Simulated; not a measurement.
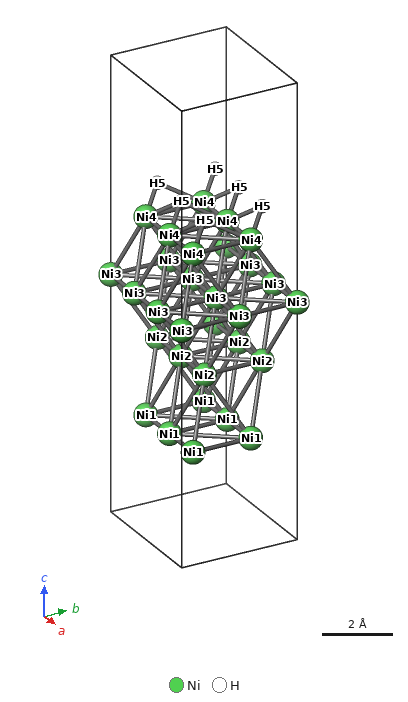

*The input geometry (ball-and-stick view of the 3 × 2 repeat of the cell, with the vacuum cut short, seen slightly off an axis; atoms are numbered from 1 in the order of the input). An atom can appear more than once, as a periodic image.*

Geometry relaxation, with input and output: Ni₄H (part 1 of 3)

Ni₄H (slab, 5 atoms in the cell), computed with DFT LDA, scalar-relativistic, plane waves, PAW, spin-polarised.

The structure derives from an entry of the Crystallography Open Database. The input holds or restrains some coordinates. Forces given for the steps count only the free coordinates. Figures and captions count atoms from 1; the log counts them from 0 in places.

Input:
```yaml
crystal:
  lattice:
    - [2.4211898561, 0.0, 0.0]
    - [-1.2105949281, 2.0968119228, 0.0]
    - [0.0, 0.0, 24.9306797179]
  atoms:
    - { symbol: Ni, position: [0.6666666667, 0.3333333333, 0.3409453772], spin: 0.68 }
    - { symbol: Ni, position: [0.3333333333, 0.6666666667, 0.4202409785], spin: 0.75 }
    - { symbol: Ni, position: [0.0, 0.0, 0.4991435847], spin: 0.75 }
    - { symbol: Ni, position: [0.6666666667, 0.3333333333, 0.5773998848], spin: 0.68 }
    - { symbol: H, position: [0.3333333333, 0.6666666667, 0.6046755149], spin: 1.0 }
basis:
  ecutwfc: 420
kpoints:
  mp_grid: { grid: [12, 12, 1] }
hamiltonian:
  xc: lda
scf:
  occupations: { method: gaussian, width: 0.1 }
output:
  forces: true
  eigenvalues: true
  populations: true
  write_density: true
  write_potential: true
  elf: true
  volumetric_format: npy
magnetization:
  spin_polarized: true
relax:
  adjacent_minimum: "off"
  f_tol: 0.03
  max_steps: 70
  constraints: [{ sites: [0, 1] }]
efield:
  axis: 3
  dipole_correction: true
```

Machine: 2 threads of Intel Xeon (Granite Rapids), 32 GiB of memory available, shared host.

Launch command:
```bash
dft run input.yaml --threads 2 --pin off --max-ram 5120MiB --backend cpu --events-out ev --progress --plain --runs-dir out
```

Output:
```
Engine: dft, x86_64-unknown-linux-gnu
Pseudopotentials: kind: paw
Pseudopotential: Ni, paw, valence charge 18, recommended cutoff 420 eV (normal), Ni.paw
Pseudopotential: H, paw, valence charge 1, recommended cutoff 420 eV (normal), H.paw
Functional definition: SPW92
  exchange = slater_x
  correlation = pw_c
Crystal: 5 atoms, lattice volume = 126.568 Å³
Basis set: ecut = 420 eV, 2405 PW (Γ)
Bands: 47, of which v1, the nominal top of the filled ones, is band 37 counted from 1 (36 counted from 0)
Symmetry: 6 space group operations
k-points: 19 of 144 (time reversal used)
Non-local potential: Ni, projectors of the file, l = 0: 3, l = 1: 2, l = 2: 3, l = 3: 1
Non-local potential: H, projectors of the file, l = 0: 2, l = 1: 1
PAW form: soft (Blöchl's): semilocal exchange-correlation on the pseudo side does not see the compensation charge
PAW frozen core: Ni, regenerated for the run's functional, and the local potential with it (the file was generated under x = pbe(κ = 0.804, μ = 0.2195149727645171), c = pbe(β = 0.06672455060314922))
PAW one-centre angular grid: Ni, 590 points (default); XC on 64 Gauss nodes
PAW one-centre angular grid: H, 110 points (default); XC on 64 Gauss nodes
Initial density: superposition of atomic densities (neutral atoms: chi_scale 0, normalization atom)
Starting moments: Σ|m| = 3.86 μB on 5 of 5 sites
Initial wavefunctions: pseudopotential atomic-orbital guess
Functional: x = slater, c = lda
SCF iter   1: F=—  HF=-23103.316480 eV  |F-HF|=—  |Δ(HF+E_count)|=         —  Δρ=4.83e-2 (↑3.00e-2 ↓4.83e-2)  dr2=5.00e0  dr2_m=5.41e-1  M=2.936 μB ∫|m|=3.043 μB  β_m=1.00  ethr=3.10e-3  p=0.000 e·Å  D=2.69e-6 V/Å  ΔV_dip=-0.00 eV  dr2_dipole=6.70e-2  V_vac-E_F(+/−)=7.50/7.50 eV  ⟨swp⟩=12.0  Hψ=10305  notcnv=0  defer=25
Mixer restart at iter 1: flushing history
efield: sawtooth ramp at fractional position 0.9228 (placed from the atoms, in the widest stretch of the axis that holds none; the zero of the levels goes with the place), width 0.1000; the density the first Hamiltonian is built on has a dipole p = 0.000 e·Å; the dipole correction subtracts the counter field D = 2.69e-6 V/Å, which shifts the + side's vacuum level by -0.00 eV against the − side's; the planar-averaged density in the ramp window peaks in size at 1.0e-5 e/Å³
preconditioner: auto → LDOS  [metal: Δε(μ)=0.009 eV  Ē_g=8.901 eV  σ=0.100 eV  W_gap=0.05  n_scr=18 (ndim 8)  ℏωp=21.1 eV  f_vac=0.616  D(μ)=7.63/eV (n_scr^D=92)]
spin=Collinear: LDOS preconditioning applied to the charge; magnetization (m = ρ↑ − ρ↓) channel mixes plain (no charge-response kernel on spin).
SCF iter   2: F=—  HF=-23103.899310 eV  |F-HF|=—  |Δ(HF+E_count)|=   5.83e-1  Δρ=1.65e-2 (↑1.55e-2 ↓1.65e-2)  dr2=7.30e-1  dr2_m=3.07e-2  M=2.738 μB ∫|m|=2.936 μB  β_m=0.31  ethr=3.10e-3  p=0.003 e·Å  D=4.12e-3 V/Å  ΔV_dip=-0.10 eV  dr2_dipole=1.14e-7  V_vac-E_F(+/−)=6.68/6.78 eV  ⟨swp⟩=3.0  Hψ=3483  notcnv=0  defer=137
density mixer auto → msr1: a metal under ldos (density of states about μ 3.48 of a free-electron gas's, 18 screened modes)
SCF iter   3: F=—  HF=-23105.589880 eV  |F-HF|=—  |Δ(HF+E_count)|=    1.69e0  Δρ=1.06e-2 (↑7.50e-3 ↓1.06e-2)  dr2=1.93e-1  dr2_m=3.59e-2  M=2.695 μB ∫|m|=2.884 μB  β_m=0.48  ethr=1.00e-3  p=0.002 e·Å  D=3.49e-3 V/Å  ΔV_dip=-0.09 eV  dr2_dipole=4.40e-4  V_vac-E_F(+/−)=6.23/6.31 eV  ⟨swp⟩=2.9  Hψ=3144  notcnv=0  defer=130
SCF iter   4: F=—  HF=-23107.747786 eV  |F-HF|=—  |Δ(HF+E_count)|=         —  Δρ=2.42e-2 (↑1.57e-2 ↓2.42e-2)  dr2=1.91e-1  dr2_m=4.42e-1  M=1.969 μB ∫|m|=2.213 μB  β_m=0.48  ethr=2.64e-4  p=0.009 e·Å  D=1.26e-2 V/Å  ΔV_dip=-0.31 eV  dr2_dipole=2.80e-2  V_vac-E_F(+/−)=5.50/5.82 eV  ⟨swp⟩=3.5  Hψ=3948  notcnv=0  defer=130
SCF iter   5: F=—  HF=-23108.031099 eV  |F-HF|=—  |Δ(HF+E_count)|=   2.83e-1  Δρ=1.61e-2 (↑8.87e-3 ↓1.61e-2)  dr2=6.79e-2  dr2_m=1.76e-1  M=1.858 μB ∫|m|=2.081 μB  β_m=0.74  ethr=2.61e-4  p=0.007 e·Å  D=9.62e-3 V/Å  ΔV_dip=-0.24 eV  dr2_dipole=4.10e-3  V_vac-E_F(+/−)=5.44/5.68 eV  ⟨swp⟩=2.4  Hψ=2879  notcnv=0  defer=136
SCF iter   6: F=—  HF=-23108.225486 eV  |F-HF|=—  |Δ(HF+E_count)|=   1.94e-1  Δρ=6.55e-3 (↑6.26e-3 ↓6.55e-3)  dr2=1.21e-1  dr2_m=3.14e-3  M=1.743 μB ∫|m|=1.938 μB  β_m=0.60  ethr=9.30e-5  p=0.011 e·Å  D=1.64e-2 V/Å  ΔV_dip=-0.41 eV  dr2_dipole=5.50e-3  V_vac-E_F(+/−)=5.26/5.67 eV  ⟨swp⟩=2.5  Hψ=3483  notcnv=0  defer=138
SCF iter   7: F=—  HF=-23108.196778 eV  |F-HF|=—  |Δ(HF+E_count)|=   2.87e-2  Δρ=2.39e-3 (↑1.79e-3 ↓2.39e-3)  dr2=9.31e-3  dr2_m=1.41e-3  M=1.721 μB ∫|m|=1.917 μB  β_m=0.55  ethr=9.30e-5  p=0.005 e·Å  D=6.77e-3 V/Å  ΔV_dip=-0.17 eV  dr2_dipole=5.20e-5  V_vac-E_F(+/−)=5.38/5.55 eV  ⟨swp⟩=2.4  Hψ=3650  notcnv=0  defer=142
SCF iter   8: F=—  HF=-23108.194866 eV  |F-HF|=—  |Δ(HF+E_count)|=   1.91e-3  Δρ=5.88e-4 (↑5.88e-4 ↓4.80e-4)  dr2=5.00e-4  dr2_m=3.10e-4  M=1.713 μB ∫|m|=1.911 μB  β_m=0.72  ethr=1.28e-5  p=0.005 e·Å  D=7.80e-3 V/Å  ΔV_dip=-0.19 eV  dr2_dipole=1.09e-4  V_vac-E_F(+/−)=5.35/5.54 eV  ⟨swp⟩=2.7  Hψ=3113  notcnv=0  defer=142
SCF iter   9: F=—  HF=-23108.195084 eV  |F-HF|=—  |Δ(HF+E_count)|=   2.18e-4  Δρ=1.85e-4 (↑1.60e-4 ↓1.85e-4)  dr2=6.97e-5  dr2_m=2.17e-5  M=1.713 μB ∫|m|=1.915 μB  β_m=0.70  ethr=6.85e-7  p=0.005 e·Å  D=7.67e-3 V/Å  ΔV_dip=-0.19 eV  dr2_dipole=1.60e-6  V_vac-E_F(+/−)=5.35/5.54 eV  ⟨swp⟩=2.5  Hψ=2883  notcnv=0  defer=142
SCF iter  10: F=—  HF=-23108.195082 eV  |F-HF|=—  |Δ(HF+E_count)|=   1.36e-6  Δρ=1.01e-4 (↑1.01e-4 ↓6.99e-5)  dr2=1.41e-5  dr2_m=4.41e-6  M=1.713 μB ∫|m|=1.916 μB  β_m=0.69  ethr=9.54e-8  p=0.005 e·Å  D=7.53e-3 V/Å  ΔV_dip=-0.19 eV  dr2_dipole=8.78e-7  V_vac-E_F(+/−)=5.35/5.53 eV  ⟨swp⟩=2.3  Hψ=3062  notcnv=0  defer=142
iter 11 did not close the SCF: its close was put off for the exchange–correlation potential of the local minority spin (scf_convergence_deferred on its scf_iter line)
SCF iter  11: F=-23108.195069 eV  HF=-23108.195086 eV  |F-HF|=1.68e-5  |Δ(HF+E_count)|=   3.51e-6  Δρ=6.02e-5 (↑5.83e-5 ↓6.02e-5)  dr2=1.57e-5  dr2_m=6.14e-7  M=1.713 μB ∫|m|=1.916 μB  β_m=0.70  ethr=1.94e-8  p=0.005 e·Å  D=7.57e-3 V/Å  ΔV_dip=-0.19 eV  dr2_dipole=2.13e-6  V_vac-E_F(+/−)=5.34/5.53 eV  ⟨swp⟩=20.2  Hψ=19809  notcnv=0
iter 12 did not close the SCF: its close was put off for an unfilled level that stood over its bar (scf_convergence_deferred on its scf_iter line)
SCF iter  12: F=-23108.195084 eV  HF=-23108.195085 eV  |F-HF|=1.23e-6  |Δ(HF+E_count)|=   6.21e-7  Δρ=2.39e-5 (↑2.39e-5 ↓2.01e-5)  dr2=1.28e-6  dr2_m=2.14e-7  M=1.713 μB ∫|m|=1.916 μB  β_m=0.67  ethr=1.94e-8  p=0.005 e·Å  D=7.55e-3 V/Å  ΔV_dip=-0.19 eV  dr2_dipole=6.68e-8  V_vac-E_F(+/−)=5.35/5.53 eV  ⟨swp⟩=13.9  Hψ=16717  notcnv=0
iter 13 did not close the SCF: its close was put off for an unfilled level that stood over its bar (scf_convergence_deferred on its scf_iter line)
SCF iter  13: F=-23108.195083 eV  HF=-23108.195085 eV  |F-HF|=1.91e-6  |Δ(HF+E_count)|=   5.79e-8  Δρ=2.34e-5 (↑8.74e-6 ↓2.34e-5)  dr2=1.86e-6  dr2_m=7.11e-8  M=1.713 μB ∫|m|=1.915 μB  β_m=0.56  ethr=1.75e-9  p=0.005 e·Å  D=7.54e-3 V/Å  ΔV_dip=-0.19 eV  dr2_dipole=1.24e-7  V_vac-E_F(+/−)=5.35/5.53 eV  ⟨swp⟩=11.7  Hψ=15425  notcnv=0
iter 14 did not close the SCF: its close was put off for an unfilled level that stood over its bar (scf_convergence_deferred on its scf_iter line)
SCF iter  14: F=-23108.195085 eV  HF=-23108.195085 eV  |F-HF|=2.77e-7  |Δ(HF+E_count)|=   5.63e-8  Δρ=7.44e-6 (↑3.52e-6 ↓7.44e-6)  dr2=2.72e-7  dr2_m=1.32e-8  M=1.713 μB ∫|m|=1.915 μB  β_m=0.66  ethr=1.75e-9  p=0.005 e·Å  D=7.55e-3 V/Å  ΔV_dip=-0.19 eV  dr2_dipole=2.59e-8  V_vac-E_F(+/−)=5.35/5.53 eV  ⟨swp⟩=11.2  Hψ=14105  notcnv=0
iter 15 did not close the SCF: its close was put off for an unfilled level that stood over its bar (scf_convergence_deferred on its scf_iter line)
SCF iter  15: F=-23108.195085 eV  HF=-23108.195085 eV  |F-HF|=6.28e-7  |Δ(HF+E_count)|=   1.43e-8  Δρ=6.71e-6 (↑2.80e-6 ↓6.71e-6)  dr2=4.91e-7  dr2_m=7.93e-9  M=1.713 μB ∫|m|=1.915 μB  β_m=0.55  ethr=3.72e-10  p=0.005 e·Å  D=7.56e-3 V/Å  ΔV_dip=-0.19 eV  dr2_dipole=1.47e-7  V_vac-E_F(+/−)=5.35/5.53 eV  ⟨swp⟩=10.1  Hψ=13243  notcnv=0
iter 16 did not close the SCF: its close was put off for an unfilled level that stood over its bar (scf_convergence_deferred on its scf_iter line)
SCF iter  16: F=-23108.195085 eV  HF=-23108.195085 eV  |F-HF|=6.81e-7  |Δ(HF+E_count)|=   2.47e-9  Δρ=8.03e-6 (↑3.01e-6 ↓8.03e-6)  dr2=5.43e-7  dr2_m=1.02e-8  M=1.713 μB ∫|m|=1.915 μB  β_m=0.44  ethr=3.72e-10  p=0.005 e·Å  D=7.55e-3 V/Å  ΔV_dip=-0.19 eV  dr2_dipole=1.47e-7  V_vac-E_F(+/−)=5.35/5.53 eV  ⟨swp⟩=9.1  Hψ=12826  notcnv=0
iter 17 did not close the SCF: its close was put off for an unfilled level that stood over its bar (scf_convergence_deferred on its scf_iter line)
SCF iter  17: F=-23108.195085 eV  HF=-23108.195085 eV  |F-HF|=2.85e-7  |Δ(HF+E_count)|=   1.84e-9  Δρ=5.17e-6 (↑1.74e-6 ↓5.17e-6)  dr2=2.27e-7  dr2_m=4.53e-9  M=1.713 μB ∫|m|=1.915 μB  β_m=0.50  ethr=3.72e-10  p=0.005 e·Å  D=7.55e-3 V/Å  ΔV_dip=-0.19 eV  dr2_dipole=6.20e-8  V_vac-E_F(+/−)=5.35/5.53 eV  ⟨swp⟩=8.3  Hψ=12079  notcnv=0
iter 18 did not close the SCF: its close was put off for an unfilled level that stood over its bar (scf_convergence_deferred on its scf_iter line)
SCF iter  18: F=-23108.195085 eV  HF=-23108.195085 eV  |F-HF|=7.24e-8  |Δ(HF+E_count)|=  3.93e-10  Δρ=2.83e-6 (↑1.13e-6 ↓2.83e-6)  dr2=5.91e-8  dr2_m=1.04e-9  M=1.713 μB ∫|m|=1.915 μB  β_m=0.48  ethr=3.11e-10  p=0.005 e·Å  D=7.55e-3 V/Å  ΔV_dip=-0.19 eV  dr2_dipole=1.46e-8  V_vac-E_F(+/−)=5.35/5.53 eV  ⟨swp⟩=7.9  Hψ=11823  notcnv=0
SCF iter  19: F=-23108.195085 eV  HF=-23108.195085 eV  |F-HF|=3.02e-10  |Δ(HF+E_count)|=  5.64e-10  Δρ=3.22e-7 (↑1.63e-7 ↓3.22e-7)  dr2=2.66e-10  dr2_m=2.67e-11  M=1.713 μB ∫|m|=1.915 μB  ethr=8.10e-11  p=0.005 e·Å  D=7.55e-3 V/Å  ΔV_dip=-0.19 eV  dr2_dipole=5.99e-12  V_vac-E_F(+/−)=5.35/5.53 eV  ⟨swp⟩=7.2  Hψ=10746  notcnv=0
SCF 1 converged in 19 iterations: F = -23108.195085 eV  dr2 = 2.66e-10
  greatest PAW one-centre occupation: 1.002 electrons in one spin orbital (limit 2), on the Ni atom at site 0 (counted from 0), in its partial waves of l = 1
relax step   1: F+E_penalty+E_count = -23108.19508520 eV  Δ(F+E_penalty+E_count) = +0.000e0 eV  max|allowed force component| = 1.125e0 eV/Å  Δτ_max = 0.0000 Å  (19 SCF iters, dr2 threshold 2.25e-5 eV, accepted)
Initial density: handed on by an earlier stage of this run
Starting moments: Σ|m| = 3.86 μB on 5 of 5 sites; this step starts from the density that it was given
Initial wavefunctions: those handed on with the density
iter 1 solved again at ethr=2.22e-5 eV; its pass at ethr=3.10e-3 eV (dr2=1.62e-2 eV) is discarded
```

Timing: the LDA relaxation behind this (5 atoms in its input) needed 56 s of wall time on 2 threads of Intel Xeon 6975P-C (Granite Rapids). The machine was shared, so the time is rough. The program was a development build.
